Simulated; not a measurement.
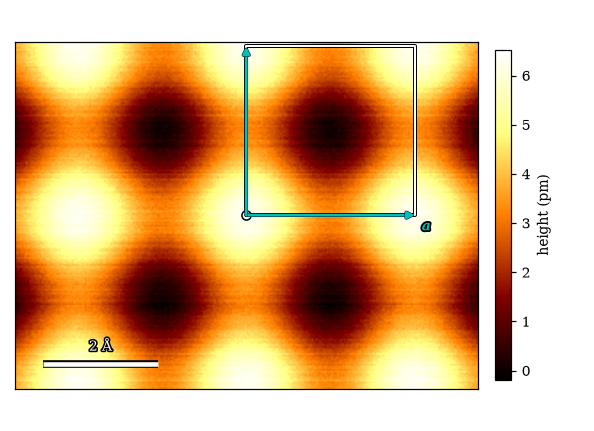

Constant-current image at a set point of 7.3 × 10⁻⁵ e/Å³ of SiRu(100) (Pm-3m bulk, the cell from a database of computed structures, not from a measurement, 7 atomic planes (those closer than 0.6 Å count as one), 9 Å, Ru-terminated, slab composition Ru4Si3), sample bias +1.50 V. The white outline is the surface cell of the coordinates below, with its origin (dot) on a lattice point and its vectors a and b marked. Noise was added to mimic a scan.

The STM signal is simulated in the Tersoff–Hamann approximation. Bias windows are sharp sums over the levels of the k mesh.

Computed with DFT LDA, scalar-relativistic, plane waves, PAW. Cutoff 420 eV, 20 × 20 k-points, Gaussian smearing 0.1 eV, dipole correction. The slab is a cut without reconstruction beyond its cell, at the source's lattice constants, with its lower half held fixed and the rest relaxed. No spin polarisation. The run warns that the functional's potential is rough in the thin density of the vacuum, where the tip is; weak contrasts and barriers may feel it. On this mesh the free atoms still feel up to 0.34 eV/Å.

```
CELL_PARAMETERS angstrom
2.91612 0.00000 0.00000
0.00000 2.91612 0.00000
0.00000 0.00000 25.74837
ATOMIC_POSITIONS crystal
Ru 0.00000 0.00000 0.33012
Si 0.50000 0.50000 0.38675
Ru 0.00000 0.00000 0.44337
Si 0.50000 0.50000 0.50032
Ru 0.00000 0.00000 0.55296
Si 0.50000 0.50000 0.61599
Ru 0.00000 0.00000 0.66089
```

Which atoms or sites appear bright, which dark, and how strong is the contrast?

The brightest spots lie over the top Ru atoms; the darkest points are over the Si atoms 1.2 Å below the top plane. The corrugation is 6 pm at a mean tip height of 4.5 Å. So weak a contrast (6 pm) depends on the k-mesh and on the tip.

Of two timed runs behind this (inputs of 7 atoms), the shorter took 73 s of wall time and the longer 2.3 min, on one thread of Arm Neoverse V2. Among them: LDA relaxation, 73 s. Launch command: `dft run input.yaml --threads 1 --pin off --max-ram 2211MiB --backend cpu --events-out ev --progress --plain --runs-dir out`. The hosts were shared with other jobs. The program was a development build.
